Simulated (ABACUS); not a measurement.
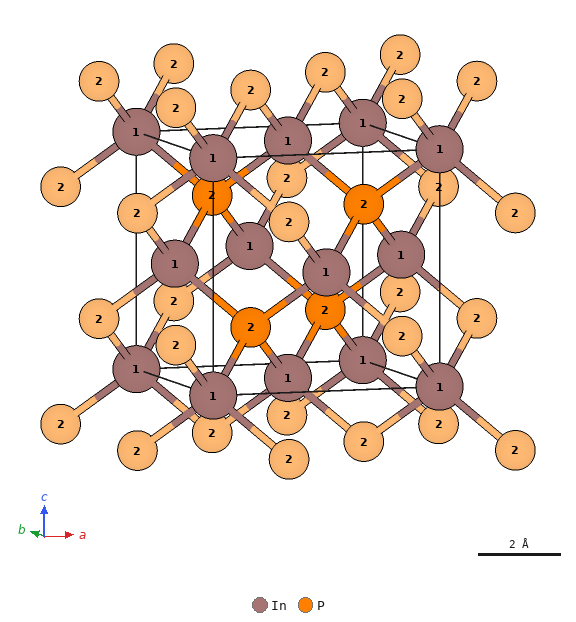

**Figure 1.** The input geometry (ball-and-stick view of the cell 4 times as large as that of the calculation, set on its symmetry axes, seen slightly off an axis; neighbours outside the cell are drawn fainter; atoms are numbered from 1 in the order of the input). Near neighbours in the crystal (not all of them lie inside the picture): In has 4 P at 2.54 Å; P has 4 In at 2.54 Å.

**Band-structure run, with input and output: InP**

System: InP (F-43m, 2 atoms in the cell).
Method: Kohn-Sham DFT of a periodic cell, TM, SG15 ONCV 1.2 PBE, no spin polarisation (ABACUS 3.10.1).

The structure derives from an entry of the Crystallography Open Database. It belongs to a series of runs on one base structure; here: bands on the converged density.

Input:
```
INPUT_PARAMETERS
suffix              InP
calculation         nscf
basis_type          pw
pseudo_dir          ./
symmetry            -1
dft_functional      MGGA_X_TM+MGGA_C_TM
ecutwfc             82.0
pseudo_rcut         10
nspin               1
nbands              19
ks_solver           dav
smearing_method     fd
smearing_sigma      0.00367493
scf_thr             1e-08
scf_nmax            100
mixing_type         broyden
mixing_beta         0.7
mixing_tau          1
init_chg            file
pw_diag_thr         1e-07
out_band            1
kpar                4
```

File STRU:
```
ATOMIC_SPECIES
In 114.8180 In_ONCV_PBE-1.2.upf
P 30.9738 P_ONCV_PBE-1.2.upf

LATTICE_CONSTANT
1.8897261246

LATTICE_VECTORS
0.0000000000 2.9305000000 2.9305000000
2.9305000000 0.0000000000 2.9305000000
2.9305000000 2.9305000000 0.0000000000

ATOMIC_POSITIONS
Direct

In
0.0
1
0.0000000000 0.0000000000 0.0000000000 1 1 1

P
0.0
1
0.7500000000 0.7500000000 0.7500000000 1 1 1
```

File KPT:
```
K_POINTS
12
Line
0.00000000 0.00000000 0.00000000 10 // G
0.50000000 0.00000000 0.50000000 10 // X
0.50000000 0.25000000 0.75000000 10 // W
0.37500000 0.37500000 0.75000000 10 // K
0.00000000 0.00000000 0.00000000 10 // G
0.50000000 0.50000000 0.50000000 10 // L
0.62500000 0.25000000 0.62500000 10 // U
0.50000000 0.25000000 0.75000000 10 // W
0.50000000 0.50000000 0.50000000 10 // L
0.37500000 0.37500000 0.75000000 1 // K
0.62500000 0.25000000 0.62500000 10 // U
0.50000000 0.00000000 0.50000000 1 // X
```

Run on 4 threads of Intel Xeon (Sapphire Rapids), 192 GiB of memory available, shared host.

Run as:
```bash
OMP_NUM_THREADS=1 mpirun -np 4 abacus > log
```

The program's output:
```
ABACUS v3.10.1

               Atomic-orbital Based Ab-initio Computation at UStc

 ------------------------------------------------------------------------------------

 READING GENERAL INFORMATION
                           global_out_dir = OUT.InP/
                           global_in_card = INPUT
                               pseudo_dir = ./
                              orbital_dir =
                                    DSIZE = 4
                                    GSIZE = 1

 READING UNITCELL INFORMATION
                                    ntype = 2
                  lattice constant (Bohr) = 1.88973
              lattice constant (Angstrom) = 1

 READING ATOM TYPE 1
                               atom label = In
                      L=0, number of zeta = 1
                      L=1, number of zeta = 1
                      L=2, number of zeta = 1
             number of atom for this type = 1

 READING ATOM TYPE 2
                               atom label = P
                      L=0, number of zeta = 1
                      L=1, number of zeta = 1
                      L=2, number of zeta = 1
             number of atom for this type = 1

                        TOTAL ATOM NUMBER = 2
DIRECT COORDINATES
    atom                   x                   y                   z     mag                  vx                  vy                  vz
taud_In1            0.0000000000        0.0000000000        0.0000000000  0.0000        0.0000000000        0.0000000000        0.0000000000
taud_P1            0.7500000000        0.7500000000        0.7500000000  0.0000        0.0000000000        0.0000000000        0.0000000000

                          Volume (Bohr^3) = 339.666
                             Volume (A^3) = 50.3332

 Lattice vectors: (Cartesian coordinate: in unit of a_0)
                   +0             +2.9305             +2.9305
              +2.9305                  +0             +2.9305
              +2.9305             +2.9305                  +0
 Reciprocal vectors: (Cartesian coordinate: in unit of 2 pi/a_0)
            -0.170619           +0.170619           +0.170619
            +0.170619           -0.170619           +0.170619
            +0.170619           +0.170619           -0.170619
 The esolver type has been set to : ksdft_pw

                PAO radial cut off (Bohr) = 10

 Read in pseudopotential file is In_ONCV_PBE-1.2.upf
                     pseudopotential type = NC
          exchange-correlation functional = PBE
                 nonlocal core correction = 0
                        valence electrons = 13
                                     lmax = 2
                           number of zeta = 0
                     number of projectors = 6
                           L of projector = 0
                           L of projector = 0
                           L of projector = 1
                           L of projector = 1
                           L of projector = 2
                           L of projector = 2
 XC functional updated to : MGGA_X_TM+MGGA_C_TM
          exchange-correlation functional = MGGA_X_TM+MGGA_C_TM
                PAO radial cut off (Bohr) = 10

 Read in pseudopotential file is P_ONCV_PBE-1.2.upf
                     pseudopotential type = NC
          exchange-correlation functional = PBE
                 nonlocal core correction = 0
                        valence electrons = 5
                                     lmax = 1
                           number of zeta = 0
                     number of projectors = 4
                           L of projector = 0
                           L of projector = 0
                           L of projector = 1
                           L of projector = 1
 XC functional updated to : MGGA_X_TM+MGGA_C_TM
          exchange-correlation functional = MGGA_X_TM+MGGA_C_TM
     initial pseudo atomic orbital number = 0

 SETUP THE ELECTRONS NUMBER
            electron number of element In = 13
      total electron number of element In = 13
             electron number of element P = 5
       total electron number of element P = 5
            AUTOSET number of electrons:  = 18
                           occupied bands = 9
                                   NBANDS = 19
                                   NLOCAL = 18

%%%%%%%%%%%%%%%%%%%%%%%%%%%%%%%%%%%%%%%%%%%%%%%%%%%%%%%%%%%%%%%%%%%%%%%%%%%%%%%%%%%%%%%%%%%%%%%%%%%%%%%%%%
 Warning: the number of valence electrons in pseudopotential > 3 for In: [Kr] 4d10 5s2 5p1
 Pseudopotentials with additional electrons can yield (more) accurate outcomes, but may be less efficient.
 If you're confident that your chosen pseudopotential is appropriate, you can safely ignore this warning.
%%%%%%%%%%%%%%%%%%%%%%%%%%%%%%%%%%%%%%%%%%%%%%%%%%%%%%%%%%%%%%%%%%%%%%%%%%%%%%%%%%%%%%%%%%%%%%%%%%%%%%%%%%

 SETUP THE PLANE WAVE BASIS
 energy cutoff for charge/potential (unit:Ry) = 328
            fft grid for charge/potential = [ 45, 45, 45 ]
                        fft grid division = [ 1, 1, 1 ]
        big fft grid for charge/potential = [ 45, 45, 45 ]
                                     nbxx = 91125
                                     nrxx = 91125

 SETUP PLANE WAVES FOR CHARGE/POTENTIAL
                    number of plane waves = 34327
                         number of sticks = 1393

 PARALLEL PW FOR CHARGE/POTENTIAL
     PROC   COLUMNS(POT)             PW
        1           1393          34327
 --------------- sum -------------------
        1           1393          34327
                            number of |g| = 342
                                  max |g| = 29.6641
                                  min |g| = 0

----------- Double Check Mixing Parameters Begin ------------
mixing_type: broyden
mixing_beta: 0.7
mixing_gg0: 1
mixing_gg0_min: 0.1
mixing_ndim: 8
----------- Double Check Mixing Parameters End ------------

 SETUP K-POINTS
                                    nspin = 1
                                   nkstot = 102
K-POINTS DIRECT COORDINATES
 KPOINTS    DIRECT_X    DIRECT_Y    DIRECT_Z  WEIGHT
       1  0.00000000  0.00000000  0.00000000  1.0000
       2  0.05000000  0.00000000  0.05000000  1.0000
       3  0.10000000  0.00000000  0.10000000  1.0000
       4  0.15000000  0.00000000  0.15000000  1.0000
       5  0.20000000  0.00000000  0.20000000  1.0000
       6  0.25000000  0.00000000  0.25000000  1.0000
       7  0.30000000  0.00000000  0.30000000  1.0000
       8  0.35000000  0.00000000  0.35000000  1.0000
       9  0.40000000  0.00000000  0.40000000  1.0000
      10  0.45000000  0.00000000  0.45000000  1.0000
      11  0.50000000  0.00000000  0.50000000  1.0000
      12  0.50000000  0.02500000  0.52500000  1.0000
      13  0.50000000  0.05000000  0.55000000  1.0000
      14  0.50000000  0.07500000  0.57500000  1.0000
      15  0.50000000  0.10000000  0.60000000  1.0000
      16  0.50000000  0.12500000  0.62500000  1.0000
      17  0.50000000  0.15000000  0.65000000  1.0000
      18  0.50000000  0.17500000  0.67500000  1.0000
      19  0.50000000  0.20000000  0.70000000  1.0000
      20  0.50000000  0.22500000  0.72500000  1.0000
      21  0.50000000  0.25000000  0.75000000  1.0000
      22  0.48750000  0.26250000  0.75000000  1.0000
      23  0.47500000  0.27500000  0.75000000  1.0000
      24  0.46250000  0.28750000  0.75000000  1.0000
      25  0.45000000  0.30000000  0.75000000  1.0000
      26  0.43750000  0.31250000  0.75000000  1.0000
      27  0.42500000  0.32500000  0.75000000  1.0000
      28  0.41250000  0.33750000  0.75000000  1.0000
      29  0.40000000  0.35000000  0.75000000  1.0000
      30  0.38750000  0.36250000  0.75000000  1.0000
[... 72 further k points ...]

           k-point number in this process = 26
       minimum distributed K point number = 25

[... K-POINTS CARTESIAN COORDINATES: 26 rows ...]

[... K-POINTS DIRECT COORDINATES: 26 rows ...]

 SETUP PLANE WAVES FOR WAVE FUNCTIONS
     energy cutoff for wavefunc (unit:Ry) = 82
              fft grid for wave functions = [ 45, 45, 45 ]
                    number of plane waves = 5161
                         number of sticks = 397

 PARALLEL PW FOR WAVE FUNCTIONS
     PROC   COLUMNS(POT)             PW
        1            397           5161
 --------------- sum -------------------
        1            397           5161

 SETUP NONLOCAL PSEUDOPOTENTIALS IN PLANE WAVE BASIS
 In non-local projectors:
 projector 1 L=0
 projector 2 L=0
 projector 3 L=1
 projector 4 L=1
 projector 5 L=2
 projector 6 L=2
 P non-local projectors:
 projector 1 L=0
 projector 2 L=0
 projector 3 L=1
 projector 4 L=1
      TOTAL NUMBER OF NONLOCAL PROJECTORS = 26

 Init Non-Local PseudoPotential table :
 Init Non-Local-Pseudopotential done.

                                     npwx = 4280

 -------------------------------------------
 NONSELF-CONSISTENT
 -------------------------------------------
                                 init_chg = file
 try to read charge from file
 Read in the charge density: OUT.InP//InP-CHARGE-DENSITY.restart
 try to read kinetic energy density from file
 Read in the kinetic energy density: OUT.InP//InP-TAU-DENSITY.restart

 PW ALGORITHM --------------- ION=   1  ELEC=   1--------------------------------
 k(1/102) Iter steps (avg)=14 threshold=1e-07
 k(2/102) Iter steps (avg)=15 threshold=1e-07
 k(3/102) Iter steps (avg)=15 threshold=1e-07
 k(4/102) Iter steps (avg)=15 threshold=1e-07
 k(5/102) Iter steps (avg)=15 threshold=1e-07
 k(6/102) Iter steps (avg)=17 threshold=1e-07
 k(7/102) Iter steps (avg)=21 threshold=1e-07
 k(8/102) Iter steps (avg)=26 threshold=1e-07
 k(9/102) Iter steps (avg)=25 threshold=1e-07
 k(10/102) Iter steps (avg)=25 threshold=1e-07
 k(11/102) Iter steps (avg)=24 threshold=1e-07
 k(12/102) Iter steps (avg)=30 threshold=1e-07
 k(13/102) Iter steps (avg)=23 threshold=1e-07
 k(14/102) Iter steps (avg)=22 threshold=1e-07
 k(15/102) Iter steps (avg)=19 threshold=1e-07
 k(16/102) Iter steps (avg)=20 threshold=1e-07
 k(17/102) Iter steps (avg)=26 threshold=1e-07
 k(18/102) Iter steps (avg)=28 threshold=1e-07
 k(19/102) Iter steps (avg)=30 threshold=1e-07
 k(20/102) Iter steps (avg)=28 threshold=1e-07
 k(21/102) Iter steps (avg)=56 threshold=1e-07
 k(22/102) Iter steps (avg)=27 threshold=1e-07
 k(23/102) Iter steps (avg)=31 threshold=1e-07
 k(24/102) Iter steps (avg)=31 threshold=1e-07
 k(25/102) Iter steps (avg)=24 threshold=1e-07
 k(26/102) Iter steps (avg)=28 threshold=1e-07
[... levels at 26 k points of this process ...]

 Density error is 0.00000000000
                          Error Threshold = 1.00000000000e-07
----------------------------------------------------------
     Energy           Rydberg                 eV
----------------------------------------------------------
 E_KohnSham     -117.5620939793      -1599.5143469300
 E_KS(sigma->0) -117.5620931985      -1599.5143363072
 E_Harris       -117.5620939793      -1599.5143469300
 E_band         -3.0155730561        -41.0289762986
 E_one_elec     -40.7986048705       -555.0934966892
 E_Hartree      30.0478836324        408.8224302412
 E_xc           -17.0909669821       -232.5345352862
 E_Ewald        -89.7204041976       -1220.7087239502
 E_entropy(-TS) -0.0000015615        -0.0000212457
 E_descf        0.0000000000         0.0000000000
 E_exx          0.0000000000         0.0000000000
 E_Fermi        0.5881182939         8.0017598955
----------------------------------------------------------

 charge density convergence is achieved
 final etot is -1599.5143469 eV
 EFERMI = 8.0017598955 eV

 STATE ENERGY(eV) AND OCCUPATIONS    NSPIN == 1
 1/26 kpoint (Cartesian) = 0.0000 0.0000 0.0000 (4279 pws)
       1       -6.50499      0.0196078
       2       -6.50499      0.0196078
       3       -6.50499      0.0196078
       4       -6.36014      0.0196078
       5       -6.36014      0.0196078
       6       -3.99478      0.0196078
       7        7.55658      0.0196052
       8        7.55658      0.0196052
       9        7.55658      0.0196052
      10        8.37437    1.13681e-05
      11        11.7284    8.38387e-35
      12        11.7284    8.38387e-35
      13        11.7284    8.38387e-35
      14        15.6872    3.44587e-69
      15        17.0447    5.57979e-81
      16        17.0447    5.57978e-81
      17        18.5066        0.00000
      18        18.5066        0.00000
      19        18.5066        0.00000

 2/26 kpoint (Cartesian) = 0.0000 0.017062 0.0000 (4280 pws)
       1       -6.51127      0.0196078
       2       -6.50248      0.0196078
       3       -6.50248      0.0196078
       4       -6.36107      0.0196078
       5       -6.35928      0.0196078
       6       -3.95581      0.0196078
       7        7.10970      0.0196078
       8        7.45999      0.0196075
       9        7.45999      0.0196075
      10        8.81736    1.61515e-09
      11        11.5832    1.52970e-33
      12        11.8596    6.07866e-36
      13        11.8596    6.07866e-36
      14        15.9125    3.80454e-71
      15        16.5373    1.42466e-76
      16        17.0689    3.43932e-81
      17        18.5906        0.00000
      18        18.5906        0.00000
      19        18.7522        0.00000

 3/26 kpoint (Cartesian) = 0.0000 0.034124 0.0000 (4272 pws)
       1       -6.52886      0.0196078
       2       -6.49515      0.0196078
       3       -6.49515      0.0196078
       4       -6.36396      0.0196078
       5       -6.35676      0.0196078
       6       -3.84045      0.0196078
       7        6.41243      0.0196078
       8        7.20584      0.0196078
       9        7.20584      0.0196078
      10        9.48890    2.37273e-15
      11        11.2296    1.80132e-30
      12        12.2179    4.69792e-39
      13        12.2179    4.69791e-39
      14        15.6416    8.58609e-69
      15        16.5461    1.19414e-76
      16        17.1409    8.14918e-82
      17        18.8420        0.00000
      18        18.8420        0.00000
      19        19.0642        0.00000

 4/26 kpoint (Cartesian) = 0.0000 0.051186 0.0000 (4260 pws)
       1       -6.55460      0.0196078
       2       -6.48364      0.0196078
       3       -6.48364      0.0196078
       4       -6.36888      0.0196078
       5       -6.35284      0.0196078
       6       -3.65304      0.0196078
       7        5.69199      0.0196078
       8        6.86529      0.0196078
       9        6.86529      0.0196078
      10        10.1111    9.34864e-21
      11        10.8014    9.44925e-27
      12        12.7330    1.57593e-43
      13        12.7330    1.57593e-43
      14        14.8740    3.98560e-62
      15        17.2587    7.71527e-83
      16        17.3839    6.30704e-84
      17        19.2590        0.00000
      18        19.2590        0.00000
      19        19.3921        0.00000

 5/26 kpoint (Cartesian) = 0.0000 0.068248 0.0000 (4252 pws)
       1       -6.58472      0.0196078
       2       -6.46897      0.0196078
       3       -6.46897      0.0196078
       4       -6.37562      0.0196078
       5       -6.34790      0.0196078
       6       -3.40024      0.0196078
       7        4.97322      0.0196078
       8        6.49912      0.0196078
       9        6.49912      0.0196078
      10        10.3707    5.20304e-23
      11        10.5655    1.05648e-24
      12        13.3465    7.38855e-49
      13        13.3465    7.38855e-49
      14        14.3976    5.47610e-58
      15        17.4187    3.14691e-84
      16        18.3372        0.00000
      17        19.8259        0.00000
      18        19.8370        0.00000
      19        19.8370        0.00000

 6/26 kpoint (Cartesian) = 0.0000 0.085310 0.0000 (4256 pws)
       1       -6.61571      0.0196078
       2       -6.45248      0.0196078
       3       -6.45248      0.0196078
       4       -6.38358      0.0196078
       5       -6.34243      0.0196078
       6       -3.09130      0.0196078
       7        4.26600      0.0196078
       8        6.14746      0.0196078
       9        6.14746      0.0196078
      10        10.0031    8.11342e-20
      11        10.6963    7.71877e-26
      12        14.0221    9.99951e-55
      13        14.0221    9.99951e-55
      14        14.3628    1.09997e-57
      15        17.6141    6.32185e-86
      16        19.2657        0.00000
      17        20.4603        0.00000
      18        20.5655        0.00000
      19        20.5655        0.00000

[... levels at 20 further k points ...]

 --------------------------------------------
 !FINAL_ETOT_IS -1599.514346930034 eV
 --------------------------------------------

 Output bands in file: OUT.InP/BANDS_1.dat
```

Key numbers:

```csv
quantity,value
outcome,converged
space group (tolerance 0.01 Å),F-43m (216)
electrons treated,18
Fermi energy of the self-consistent step,7.993 eV
gap on the band path,0.82 eV
wall time,80 s (CPU time 5.3 min)
peak memory,0.48 GiB
```
